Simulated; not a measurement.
# CaO (Fm-3m): Ca_i (8-fold void), q = +1

Wanted: the geometry of Ca_i (8-fold void) at charge +1 in CaO (Fm-3m), and the states that it brings. We take a cell of 54 host atoms with 1 Ca put in.

Program: an electronic-structure code. Level of theory: plane-wave PAW DFT, r2SCAN; relaxation and single points of a defect supercell at fixed charge in a uniform background. Results are calculated unless marked as measured.

### Step 1. The structure

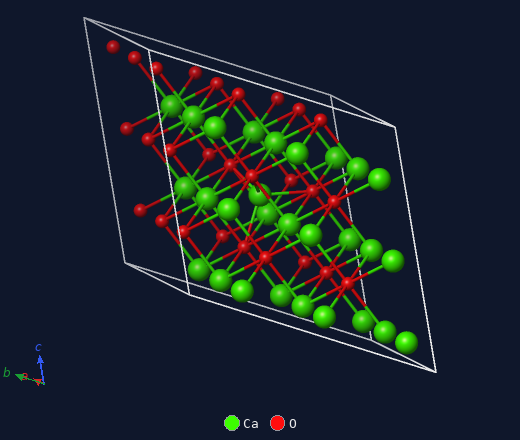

The starting structure, seen from a free direction (calcium green, oxygen red). Bonds to atoms that aren't drawn are left out.

The cell holds 55 atoms: 28 Ca and 27 O. Its edges and angles: a = 10.173 Å, b = 10.173 Å, c = 10.173 Å, α = 60.0°, β = 60.0°, γ = 60.0°. It derives from CaO (space group Fm-3m). Nearest the centre at fractional (0.083, 0.750, 0.750): Ca55 at 0.00 Å, O54 at 2.08 Å, Ca17 at 2.08 Å, Ca5 at 2.08 Å, O16 at 2.08 Å, O12 at 2.08 Å, Ca13 at 2.08 Å, Ca35 at 2.08 Å. The cell carries charge +1.

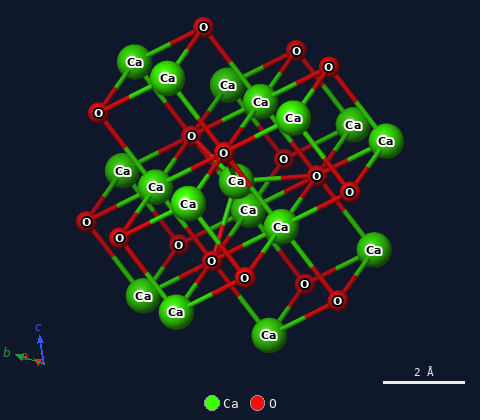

The atoms within 5 Å of the centre.

Structure file:

```xyz
55
Lattice="0.0000 7.1931 7.1931 7.1931 0.0000 7.1931 7.1931 7.1931 0.0000" Properties=species:S:1:pos:R:3 pbc="T T T"
Ca    0.0000    0.0000    0.0000
O     2.3977    2.3977    2.3977
Ca    2.3977    2.3977    0.0000
O     4.7954    4.7954    2.3977
Ca    4.7954    4.7954    0.0000
O     7.1931    7.1931    2.3977
Ca    2.3977    0.0000    2.3977
O     4.7954    2.3977    4.7954
Ca    4.7954    2.3977    2.3977
O     7.1931    4.7954    4.7954
Ca    7.1931    4.7954    2.3977
O     9.5908    7.1931    4.7954
Ca    4.7954    0.0000    4.7954
O     7.1931    2.3977    7.1931
Ca    7.1931    2.3977    4.7954
O     9.5908    4.7954    7.1931
Ca    9.5908    4.7954    4.7954
O    11.9885    7.1931    7.1931
Ca    0.0000    2.3977    2.3977
O     2.3977    4.7954    4.7954
Ca    2.3977    4.7954    2.3977
O     4.7954    7.1931    4.7954
Ca    4.7954    7.1931    2.3977
O     7.1931    9.5908    4.7954
Ca    2.3977    2.3977    4.7954
O     4.7954    4.7954    7.1931
Ca    4.7954    4.7954    4.7954
O     7.1931    7.1931    7.1931
Ca    7.1931    7.1931    4.7954
O     9.5908    9.5908    7.1931
Ca    4.7954    2.3977    7.1931
O     7.1931    4.7954    9.5908
Ca    7.1931    4.7954    7.1931
O     9.5908    7.1931    9.5908
Ca    9.5908    7.1931    7.1931
O    11.9885    9.5908    9.5908
Ca    0.0000    4.7954    4.7954
O     2.3977    7.1931    7.1931
Ca    2.3977    7.1931    4.7954
O     4.7954    9.5908    7.1931
Ca    4.7954    9.5908    4.7954
O     7.1931   11.9885    7.1931
Ca    2.3977    4.7954    7.1931
O     4.7954    7.1931    9.5908
Ca    4.7954    7.1931    7.1931
O     7.1931    9.5908    9.5908
Ca    7.1931    9.5908    7.1931
O     9.5908   11.9885    9.5908
Ca    4.7954    4.7954    9.5908
O     7.1931    7.1931   11.9885
Ca    7.1931    7.1931    9.5908
O     9.5908    9.5908   11.9885
Ca    9.5908    9.5908    9.5908
O    11.9885   11.9885   11.9885
Ca   10.7896    5.9942    5.9942
```

The host's dielectric constants go in as inputs: 3.85 for the electrons alone, 16.67 with the ions, computed on the host (DFPT, PBEsol, on the r2SCAN cell), and a cell off the functional's own equilibrium shifts the ionic part.

The cell's shortest repeat is 10.2 Å.

The total moment is held at 1 μB.

### Step 2. Relaxing the atoms, r2SCAN

Random displacements of about 0.05 Å break the site symmetry at the start, so that the relaxation can reach a distorted minimum if there is one. Forces are taken at one point at (¼, ¼, ¼). The cell holds 1 electron fewer than the neutral one, with a uniform background that keeps it neutral on the whole. The electron count is odd, so at least one spin is unpaired; this run locks the moment at 1 μB.

File qp1_M1.relax/input.yaml:

```yaml
crystal:
  lattice:
    - [0.0, 2.39769239, 2.39769239]
    - [2.39769239, 0.0, 2.39769239]
    - [2.39769239, 2.39769239, 0.0]
  atoms:
    - { symbol: Ca, position: [0.0, 0.0, 0.0] }
    - { symbol: O, position: [0.5, 0.5, 0.5] }
  supercell: [3, 3, 3]
  defects: [{ interstitial: { symbol: Ca, position: [0.083333, 0.75, 0.75] } }]
total_charge: 1
basis:
  ecutwfc: 500
  xc_grid: 2
hamiltonian:
  xc: r2scan
  pseudopotentials: { kind: paw, paw: { folder: soft_1 } }
kpoints:
  mp_grid: { grid: [1, 1, 1], shift: [0.25, 0.25, 0.25] }
magnetization:
  spin_polarized: true
  initial_magnetization: 1
  spin_locking: { lock_magnetization: hard }
scf:
  occupations: { method: fixed }
  max_iter: 80
output:
  forces: true
  charged_corrections: { epsilon: 3.85, static_epsilon: 16.67 }
relax:
  f_tol: 0.02
  max_steps: 80
  random_displacement: { amplitude: 0.05, seed: 224 }
checkpoint:
  write: "../qp1_M1.relax.run"
  compress: false
  write_wavefunctions: true
  write_every: 100000
```

Started as:

```console
> dft run input.yaml --threads 8 --pin off --max-ram 15073MiB --backend cpu --events-out ev --progress --plain --runs-dir out
```

Numbers of over 12 decimals in the logs are rounded to 6 here.

Output:

```text
[... repeated set-up lines and file paths are left out, and long positions are rounded to six places ...]
Warning: This run holds its total moment fixed (magnetization.spin_locking.lock_magnetization: hard) and mixes its density by anderson or broyden (scf.mixing.algorithm, typed or taken by auto). [...]
Engine: dft, aarch64-unknown-linux-gnu
Pseudopotentials: kind: paw
Pseudopotential: Ca, paw, valence charge 10, recommended cutoff 500 eV (meta_gga), soft_1/Ca.paw
Pseudopotential: O, paw, valence charge 6, recommended cutoff 500 eV (meta_gga), soft_1/O.paw
Functional definition: r2SCAN
  parameter k0 = 0.174
  parameter k1 = 0.065
  parameter a1 = 4.9479
  exchange = r2scan_x(k0 = k0, k1 = k1, a1 = a1)
  correlation = r2scan_c
Crystal: 55 atoms, lattice volume = 744.345 Å³
Basis set: ecut = 500 eV, 18883 PW (Γ), exchange–correlation on 150×150×150 points (8 copies of the dense FFT grid, shifted against one another)
Bands: 276, of which v1, the nominal top of the filled ones, is band 221 counted from 1 (220 counted from 0)
Symmetry: 1 space group operations
k-points: 1
Non-local potential: Ca, projectors of the file, l = 0: 3, l = 1: 2, l = 2: 2
Non-local potential: O, projectors of the file, l = 0: 2, l = 1: 2, l = 2: 1
PAW form: soft (Blöchl's): semilocal exchange-correlation on the pseudo side does not see the compensation charge
PAW frozen core: Ca, regenerated for the run's functional (the file was generated under x = pbe(κ = 0.804, μ = 0.219515), c = pbe(β = 0.066725))
PAW frozen core: O, regenerated for the run's functional (the file was generated under x = pbe(κ = 0.804, μ = 0.219515), c = pbe(β = 0.066725))
PAW one-centre angular grid: Ca, 302 points (default); XC on 160 Gauss nodes
PAW one-centre angular grid: O, 302 points (default); XC on 160 Gauss nodes
Initial density: superposition of atomic densities (chi_scale 0.1, normalization cell, long waves kept (reshape's long-wave potential 0.26 eV rms))
Starting moments: Σ|m| = 1 μB on 55 of 55 sites
Initial wavefunctions: pseudopotential atomic-orbital guess
Functional: x = r2scan, c = r2scan; τ floored in thin density (d = 2e-4 eV/Å³)
SCF iter   1: F=—  HF=-66482.489644 eV  |F-HF|=—  |Δ(HF+E_count)|=         —  Δρ=6.52e-2 (↑6.37e-2 ↓6.52e-2)  dr2=2.66e2  dr2_τ=1.68e0  dr2_m=8.32e-2  M=1.000 μB ∫|m|=1.047 μB  β_m=1.20  ethr=3.10e-3  ⟨swp⟩=8.0  Hψ=2764  notcnv=0  defer=102
preconditioner: auto → Resta (q_TF=auto, 2.500 Å⁻¹)  ε∞=3.2  [insulator: Δε(μ)=0.024 eV  Ē_g=18.010 eV  n_scr=180 (ndim 8)  ℏωp=26.5 eV  f_vac=0.000  ε∞_Penn≈3.2]
spin=Collinear: Resta preconditioning applied to the charge; magnetization (m = ρ↑ − ρ↓) channel mixes plain (no charge-response kernel on spin).
SCF iter   2: F=—  HF=-66457.909612 eV  |F-HF|=—  |Δ(HF+E_count)|=    2.46e1  Δρ=2.21e-2 (↑2.05e-2 ↓2.21e-2)  dr2=1.45e1  dr2_τ=1.44e0  dr2_m=1.22e-1  M=1.000 μB ∫|m|=1.104 μB  β_m=1.20  ethr=3.10e-3  ⟨swp⟩=6.0  Hψ=1698  notcnv=0  defer=110  κ⁻¹=1.0e0(r=1)
SCF iter   3: F=—  HF=-66458.240757 eV  |F-HF|=—  |Δ(HF+E_count)|=   3.31e-1  Δρ=1.49e-2 (↑1.48e-2 ↓1.49e-2)  dr2=7.40e0  dr2_τ=6.79e-2  dr2_m=1.85e-3  M=1.000 μB ∫|m|=1.083 μB  β_m=1.20  ethr=3.10e-3  ⟨swp⟩=3.0  Hψ=623  notcnv=0  defer=107  κ⁻¹=8.5e-3(r=2)
SCF iter   4: F=—  HF=-66459.013417 eV  |F-HF|=—  |Δ(HF+E_count)|=   7.73e-1  Δρ=7.82e-3 (↑7.82e-3 ↓7.66e-3)  dr2=1.79e0  dr2_τ=2.20e-2  dr2_m=2.20e-3  M=1.000 μB ∫|m|=1.058 μB  β_m=1.20  ethr=1.68e-3  ⟨swp⟩=4.0  Hψ=997  notcnv=0  defer=107  κ⁻¹=2.5e-3(r=3)
SCF iter   5: F=—  HF=-66459.457032 eV  |F-HF|=—  |Δ(HF+E_count)|=   4.44e-1  Δρ=4.05e-3 (↑3.81e-3 ↓4.05e-3)  dr2=3.28e-1  dr2_τ=7.20e-3  dr2_m=1.59e-3  M=1.000 μB ∫|m|=1.060 μB  β_m=1.20  ethr=4.06e-4  ⟨swp⟩=3.0  Hψ=878  notcnv=0  defer=107  κ⁻¹=4.2e-4(r=4)
SCF iter   6: F=—  HF=-66459.514637 eV  |F-HF|=—  |Δ(HF+E_count)|=   5.76e-2  Δρ=1.84e-3 (↑1.81e-3 ↓1.84e-3)  dr2=5.97e-2  dr2_τ=1.40e-3  dr2_m=3.66e-4  M=1.000 μB ∫|m|=1.054 μB  β_m=1.20  ethr=7.45e-5  ⟨swp⟩=4.0  Hψ=774  notcnv=0  defer=107  κ⁻¹=8.1e-5(r=5)
SCF iter   7: F=—  HF=-66459.528871 eV  |F-HF|=—  |Δ(HF+E_count)|=   1.42e-2  Δρ=6.76e-4 (↑6.76e-4 ↓6.29e-4)  dr2=9.95e-3  dr2_τ=2.10e-4  dr2_m=1.48e-4  M=1.000 μB ∫|m|=1.055 μB  β_m=1.20  ethr=1.35e-5  ⟨swp⟩=4.0  Hψ=948  notcnv=0  defer=107  κ⁻¹=2.8e-5(r=6)
SCF iter   8: F=—  HF=-66459.533267 eV  |F-HF|=—  |Δ(HF+E_count)|=   4.40e-3  Δρ=3.15e-4 (↑3.10e-4 ↓3.15e-4)  dr2=2.51e-3  dr2_τ=5.10e-5  dr2_m=2.03e-5  M=1.000 μB ∫|m|=1.055 μB  β_m=1.20  ethr=2.26e-6  ⟨swp⟩=2.5  Hψ=810  notcnv=0  defer=107  κ⁻¹=2.5e-6(r=7)
SCF iter   9: F=—  HF=-66459.534120 eV  |F-HF|=—  |Δ(HF+E_count)|=   8.53e-4  Δρ=1.64e-4 (↑1.64e-4 ↓1.52e-4)  dr2=4.84e-4  dr2_τ=1.06e-5  dr2_m=2.71e-6  M=1.000 μB ∫|m|=1.055 μB  β_m=1.20  ethr=5.70e-7  ⟨swp⟩=3.5  Hψ=908  notcnv=0  defer=107  κ⁻¹=4.0e-7(r=8)
SCF iter  10: F=—  HF=-66459.534278 eV  |F-HF|=—  |Δ(HF+E_count)|=   1.58e-4  Δρ=9.89e-5 (↑9.60e-5 ↓9.89e-5)  dr2=1.99e-4  dr2_τ=3.81e-6  dr2_m=4.78e-7  M=1.000 μB ∫|m|=1.055 μB  β_m=1.20  ethr=1.10e-7  ⟨swp⟩=2.0  Hψ=874  notcnv=0  defer=107  κ⁻¹=9.3e-6(r=8)
SCF iter  11: F=—  HF=-66459.534326 eV  |F-HF|=—  |Δ(HF+E_count)|=   4.81e-5  Δρ=2.97e-5 (↑2.97e-5 ↓2.11e-5)  dr2=6.01e-6  dr2_τ=3.81e-7  dr2_m=1.76e-6  M=1.000 μB ∫|m|=1.055 μB  β_m=1.20  ethr=2.27e-9  ⟨swp⟩=3.5  Hψ=1980  notcnv=0  κ⁻¹=1.7e-6(r=8)
SCF iter  12: F=—  HF=-66459.534337 eV  |F-HF|=—  |Δ(HF+E_count)|=   1.11e-5  Δρ=3.36e-5 (↑3.36e-5 ↓1.24e-5)  dr2=7.10e-6  dr2_τ=1.99e-7  dr2_m=1.38e-6  M=1.000 μB ∫|m|=1.055 μB  β_m=1.20  ethr=1.36e-9  ⟨swp⟩=5.0  Hψ=1749  notcnv=0  κ⁻¹=2.7e-6(r=8)
SCF iter  13: F=—  HF=-66459.534340 eV  |F-HF|=—  |Δ(HF+E_count)|=   3.03e-6  Δρ=3.23e-5 (↑3.23e-5 ↓1.26e-5)  dr2=7.34e-6  dr2_τ=1.69e-7  dr2_m=1.08e-6  M=1.000 μB ∫|m|=1.055 μB  β_m=1.20  ethr=1.36e-9  ⟨swp⟩=4.0  Hψ=1375  notcnv=0  κ⁻¹=4.0e-7(r=8)
SCF iter  14: F=—  HF=-66459.534342 eV  |F-HF|=—  |Δ(HF+E_count)|=   2.11e-6  Δρ=2.86e-5 (↑2.86e-5 ↓1.23e-5)  dr2=6.02e-6  dr2_τ=1.39e-7  dr2_m=7.88e-7  M=1.000 μB ∫|m|=1.055 μB  β_m=1.20  ethr=1.36e-9  ⟨swp⟩=4.0  Hψ=1372  notcnv=0  κ⁻¹=1.2e-6(r=8)
SCF iter  15: F=—  HF=-66459.534348 eV  |F-HF|=—  |Δ(HF+E_count)|=   5.51e-6  Δρ=1.08e-5 (↑1.08e-5 ↓7.74e-6)  dr2=1.26e-6  dr2_τ=2.67e-8  dr2_m=6.77e-8  M=1.000 μB ∫|m|=1.055 μB  β_m=1.20  ethr=1.36e-9  ⟨swp⟩=5.0  Hψ=1759  notcnv=0  κ⁻¹=3.4e-6(r=8)
SCF iter  16: F=-66459.534349 eV  HF=-66459.534349 eV  |F-HF|=7.86e-9  |Δ(HF+E_count)|=   6.72e-7  Δρ=3.17e-6 (↑3.17e-6 ↓2.96e-6)  dr2=1.89e-7  dr2_τ=1.96e-9  dr2_m=4.82e-9  M=1.000 μB ∫|m|=1.055 μB  ethr=2.85e-10  ⟨swp⟩=4.0  Hψ=1440  notcnv=0
SCF 1 converged in 16 iterations: F = -66459.534349 eV  dr2 = 1.89e-7
[...]
SCF iter   3: F=—  HF=-66466.046508 eV  |F-HF|=—  |Δ(HF+E_count)|=   7.74e-4  Δρ=2.10e-4 (↑2.10e-4 ↓2.10e-4)  dr2=1.01e-3  dr2_τ=2.10e-5  dr2_m=2.65e-7  M=1.000 μB ∫|m|=1.085 μB  β_m=1.20  ethr=8.68e-7  ⟨swp⟩=2.5  Hψ=841  notcnv=0  defer=101  κ⁻¹=3.2e-2(r=2)
SCF iter   4: F=—  HF=-66466.046501 eV  |F-HF|=—  |Δ(HF+E_count)|=   6.38e-6  Δρ=7.73e-5 (↑7.67e-5 ↓7.73e-5)  dr2=1.19e-4  dr2_τ=3.24e-6  dr2_m=8.15e-8  M=1.000 μB ∫|m|=1.086 μB  β_m=1.20  ethr=2.30e-7  ⟨swp⟩=2.0  Hψ=829  notcnv=0  defer=101  κ⁻¹=1.3e-3(r=3)
SCF iter   5: F=—  HF=-66466.046531 eV  |F-HF|=—  |Δ(HF+E_count)|=   2.98e-5  Δρ=3.38e-5 (↑3.38e-5 ↓3.34e-5)  dr2=2.57e-5  dr2_τ=6.06e-7  dr2_m=4.14e-8  M=1.000 μB ∫|m|=1.086 μB  β_m=1.20  ethr=2.70e-8  ⟨swp⟩=2.5  Hψ=783  notcnv=0  defer=96  κ⁻¹=2.2e-4(r=4)
SCF iter   6: F=—  HF=-66466.048031 eV  |F-HF|=—  |Δ(HF+E_count)|=   1.50e-3  Δρ=1.08e-5 (↑1.05e-5 ↓1.08e-5)  dr2=2.30e-6  dr2_τ=7.47e-8  dr2_m=3.45e-8  M=1.000 μB ∫|m|=1.086 μB  β_m=1.20  ethr=5.82e-9  ⟨swp⟩=2.0  Hψ=794  notcnv=0  defer=96  κ⁻¹=3.8e-5(r=5)
SCF iter   7: F=—  HF=-66466.048032 eV  |F-HF|=—  |Δ(HF+E_count)|=   7.91e-7  Δρ=7.21e-6 (↑7.19e-6 ↓7.21e-6)  dr2=6.45e-7  dr2_τ=2.76e-8  dr2_m=5.58e-9  M=1.000 μB ∫|m|=1.086 μB  β_m=1.20  ethr=5.22e-10  ⟨swp⟩=2.0  Hψ=632  notcnv=0  defer=96  κ⁻¹=9.4e-6(r=6)
SCF iter   8: F=—  HF=-66466.048033 eV  |F-HF|=—  |Δ(HF+E_count)|=   3.30e-7  Δρ=3.23e-6 (↑3.23e-6 ↓3.22e-6)  dr2=1.13e-7  dr2_τ=5.05e-9  dr2_m=1.45e-9  M=1.000 μB ∫|m|=1.086 μB  β_m=1.20  ethr=1.46e-10  ⟨swp⟩=2.0  Hψ=832  notcnv=0  defer=96  κ⁻¹=2.1e-6(r=7)
SCF iter   9: F=-66466.048033 eV  HF=-66466.048033 eV  |F-HF|=5.05e-9  |Δ(HF+E_count)|=   8.02e-8  Δρ=1.03e-6 (↑1.03e-6 ↓1.03e-6)  dr2=1.83e-8  dr2_τ=4.44e-10  dr2_m=1.88e-10  M=1.000 μB ∫|m|=1.086 μB  ethr=2.27e-11  ⟨swp⟩=3.0  Hψ=1385  notcnv=0
SCF 9 converged in 9 iterations: F = -66466.048033 eV  dr2 = 1.83e-8
relax step   9: F+E_penalty+E_count = -66466.04803260 eV  Δ(F+E_penalty+E_count) = -1.373e-3 eV  max|allowed force component| = 9.086e-3 eV/Å  Δτ_max = 0.0111 Å  (9 SCF iters, accepted)
NSCF: frozen V_eff on 1 k-points
the band table was solved once a step of the walk had ended and its energy, with any forces and stress, was formed, with the checks that follow a solve (2469 applications of the Hamiltonian). They found nothing against the state; [...]
iter 1 solved again at ethr=4.14e-12 eV; its pass at ethr=3.10e-3 eV (dr2=1.83e-8 eV) is discarded
SCF iter   1: F=—  HF=-66466.048033 eV  |F-HF|=—  |Δ(HF+E_count)|=         —  Δρ=1.03e-6 (↑1.03e-6 ↓1.03e-6)  dr2=1.83e-8  dr2_τ=4.42e-10  dr2_m=1.87e-10  M=1.000 μB ∫|m|=1.086 μB  β_m=1.20  ethr=4.14e-12  ⟨swp⟩=2.0  Hψ=1957  notcnv=0
SCF iter   2: F=-66466.048033 eV  HF=-66466.048033 eV  |F-HF|=4.95e-9  |Δ(HF+E_count)|=   2.55e-9  Δρ=7.42e-7 (↑7.34e-7 ↓7.42e-7)  dr2=9.65e-9  dr2_τ=2.32e-10  dr2_m=1.33e-11  M=1.000 μB ∫|m|=1.086 μB  ethr=4.14e-12  ⟨swp⟩=2.0  Hψ=1001  notcnv=0
SCF 10 converged in 2 iterations: F = -66466.048033 eV  dr2 = 9.65e-9
NSCF: frozen V_eff on 1 k-points
the band table was solved once a step of the walk had ended and its energy, with any forces and stress, was formed, with the checks that follow a solve (1762 applications of the Hamiltonian). They found nothing against the state; [...]
SCF converged after 2 iterations
Stability not checked: this state was not tested for a lower state beside it, because the mixer in use, unlike msr1, does not test its closes by its own steps (another_mixer; see scf.mixing.algorithm and scf.lower_state_search)
Magnetization: 1.0000 μB (221.0000 up, 220.0000 down)
Absolute magnetization: 1.0892 μB (∫|ρ↑−ρ↓|, with the PAW one-centre terms)
Spin contamination: 0.0005 ħ² per cell (⟨S²⟩ above its minimum at these occupations)
Per-site moments (μB) at R_I (Å): [(0.00926677, 0.984288), (-0.000479009, 0.976447), (0.010637, 0.978206), [... 52 left out ...]
Free energy (F): -66466.048033 eV
Harris-Foulkes:  -66466.048033 eV  (|F-HF|=4.95e-9)
Internal energy: -66466.048033 eV  (E = F + TS)
E sigma→0 (E₀):  -66466.048033 eV
Fermi energy:    12.182709 (↑ 12.182709, ↓ 7.641799) eV
--- Per-component energies (eV) ---
  E_band       = -3018.565025
  E_kinetic    = 11802.480095
  E_local      = -24450.396348  (includes V_loc(G=0)·N_el)
  E_nonlocal   = 3906.477671
  E_hartree    = 8140.844412
  E_xc         = -5532.973024
  E_vxc        = -7877.000027  (∫ρ·V_xc dr)
  E_paw        = -28839.822083  (= ΣΔE_a)
  E_vpaw       = -3164.363620  (= ΣTr[D̂ρ^β])
  E_aug_tail   = 0.007243  (compensation charges beyond the density's cutoff)
  E_vtau       = 482.541546  (kinetic-family band-sum trace: ∫τ·v_τ [+ j·A + Jᵃ·Aᵃ] dr)
  E_ewald      = -31485.624954
  E_core_change = -7.041045  (= ΣΔE_core)
  E_smearing   = -0.000000  (= −TS)
  E_closure    = 0.000000  (closes the sum)
  E_deformation_potential = 19.902243  (in the stress; not in F)
  Σ components = -66466.048033   (vs F -66466.048033, Δ=0.00e0)
--- Forces (eV/Å), atoms counted from 1 ---
  atom   1  Ca     0.00216194     0.00370279     0.00126976
  atom   2  O     -0.00049739     0.00173923     0.00220734
  [... 2 atoms left out ...]
  atom   5  Ca    -0.00217091    -0.00267766    -0.00003950
  [... 6 atoms left out ...]
  atom  12  O     -0.00076355     0.00066801    -0.00820104
  atom  13  Ca    -0.00254294     0.00298826    -0.00357673
  [... 2 atoms left out ...]
  atom  16  O     -0.00009424    -0.00253068     0.00139622
  atom  17  Ca     0.00703140     0.00084377    -0.00029119
  atom  18  O      0.00482434    -0.00116354     0.00630983
  [... 16 atoms left out ...]
  atom  35  Ca     0.00378906     0.00293972     0.00044194
  [... 12 atoms left out ...]
  atom  48  O     -0.00354829     0.00023650    -0.00290254
  [... 5 atoms left out ...]
  atom  54  O     -0.00152338     0.00098334    -0.00007794
  atom  55  Ca    -0.00062431     0.00271656    -0.00035822
  max |Σ_I F_I| component: 2.59e-2 eV/Å
--- Charged-cell corrections in eV (Makov–Payne, q = +1.000 e, ε = 16.670) ---
  F (periodic)     = -66466.048033  (uncorrected; the corrections below are reported, never added to it)
  E_corr1          = +0.137647  (monopole, q²α_M/2εL)
  F Makov-Payne    = -66465.910385  (F + E_corr1; no measured alignment; for a localised charge, not one spread in a band: unchecked)
  no potential alignment in this run, which stands beside a crystal: run the host's input off dft write-host-input, and read the two finished runs by dft place-levels (neither reads a slab, a wire or a sheet, whose cell leaves a vacuum)
--- Band table (eV) ---
  k-point 0 ↑: bands = ["-32.0368", "-31.6451", "-31.6360", "-31.6280", [... 268 left out ...] "16.0051", "16.0124", "16.0806", "16.0875"]
  k-point 0 ↓: bands = ["-31.9735", "-31.6026", "-31.5935", "-31.5858", [... 268 left out ...] "16.0407", "16.0504", "16.1038", "16.1264"]
--- Relaxed structure (9 steps of the walk, 7 accepted, 0 SCFs on fresh bases) ---
  F+E_penalty+E_count = -66466.04803260 eV   max|allowed force component| = 9.086e-3 eV/Å
  atoms:
    - { symbol: Ca, position: [-0.000284, 0.000125, 0.000535] }
    - { symbol: O, position: [0.166213, 0.166994, 0.167434] }
    [... 2 atoms left out ...]
    - { symbol: Ca, position: [-0.015333, 0.047292, 0.649375] }
    [... 6 atoms left out ...]
    - { symbol: O, position: [0.165819, 0.493560, 0.841445] }
    - { symbol: Ca, position: [-0.015228, 0.648992, 0.047610] }
    [... 2 atoms left out ...]
    - { symbol: O, position: [0.165743, 0.841151, 0.493845] }
    - { symbol: Ca, position: [-0.019370, 0.651988, 0.652433] }
    - { symbol: O, position: [0.174486, 0.831749, 0.832378] }
    [... 16 atoms left out ...]
    - { symbol: Ca, position: [0.381359, 0.652016, 0.652528] }
    [... 12 atoms left out ...]
    - { symbol: O, position: [0.831058, 0.496906, 0.834032] }
    [... 5 atoms left out ...]
    - { symbol: O, position: [0.827572, 0.832126, 0.832540] }
    - { symbol: Ca, position: [0.083633, 0.749060, 0.749314] }
```

Wall time 6.6 min (8 threads of Arm Neoverse N1, shared host); peak memory 3.3 GiB.

(Continued in part 2 of 2.)

[Logs are printed without paths, hosts, clocks, repeated set-up lines and the standing remarks that a program may print on its own settings, such as how far it seeks lower states.]

[Hosts, paths, dates, database ids (printed as entryN), source tags and the programs' standing remarks are cut or masked in the printed files.]

[A defect's name tells the site on which it was built; relaxed atoms can leave that site.]

[For some hosts the program warned that the k-mesh of the response run may be too coarse for force constants and the static dielectric constant; such warnings are not shown here.]
